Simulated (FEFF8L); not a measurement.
# ZnPS₃: extended fine structure at the S K edge at several temperatures

ZnPS₃, monoclinic, space group C2/m (No. 12), with a = 6.011 Å, b = 10.410 Å, c = 7.493 Å and β = 105.4°. The EXAFS of one S site was computed with FEFF from the structure: scattering paths within 5 Å, amplitude factor 1. Left: the oscillations, weighted by k². Right: the size of their Fourier transform over k from 3 to 11.5 1/Å. The nearest neighbours are one P at 2.04 Å, two Zn at 2.58 Å, one P at 3.36 Å and six S at 3.42 to 3.49 Å.

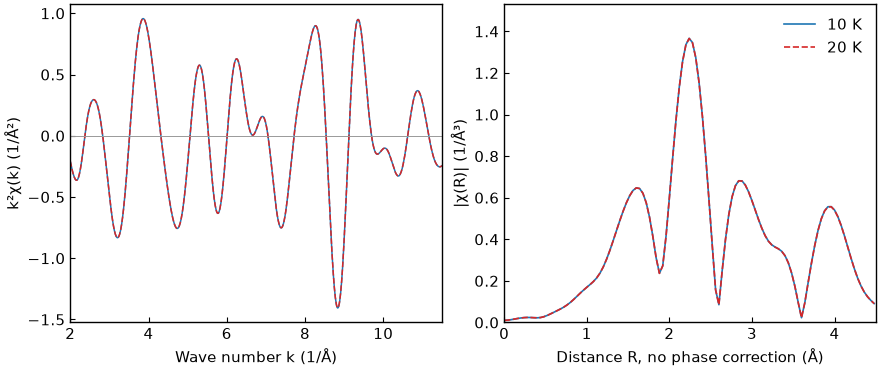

From 10 to 20 K the oscillations between 8 and 12 1/Å shrink to 100 % of their size, and the transform's peak at 2.24 Å, the highest at 10 K, to 100 %. The thermal motion of the atoms smears the distances, which damps the signal more the larger k is. Its size comes from a correlated Debye model with an assumed Debye temperature of 360 K, not from measured or computed vibrations. One Debye temperature serves for all pairs, so stiff bonds are damped too much and soft ones too little. The atoms keep the same mean places at all temperatures: expansion and changes of structure are left out. The cell comes from a calculation, not from diffraction.

Wall times of the underlying runs (FEFF8L, ZnPS3, core hole full), all on 1 thread of Intel Xeon Platinum 8259CL at 2.50GHz (Skylake/Cascade Lake), shared host:

| run | wall time |
| --- | --- |
| EXAFS paths | 0.97 s |
| EXAFS from stored paths | 0.06 s |

Each time is that of one step. Some steps read the files of earlier runs, which need not all be listed here.
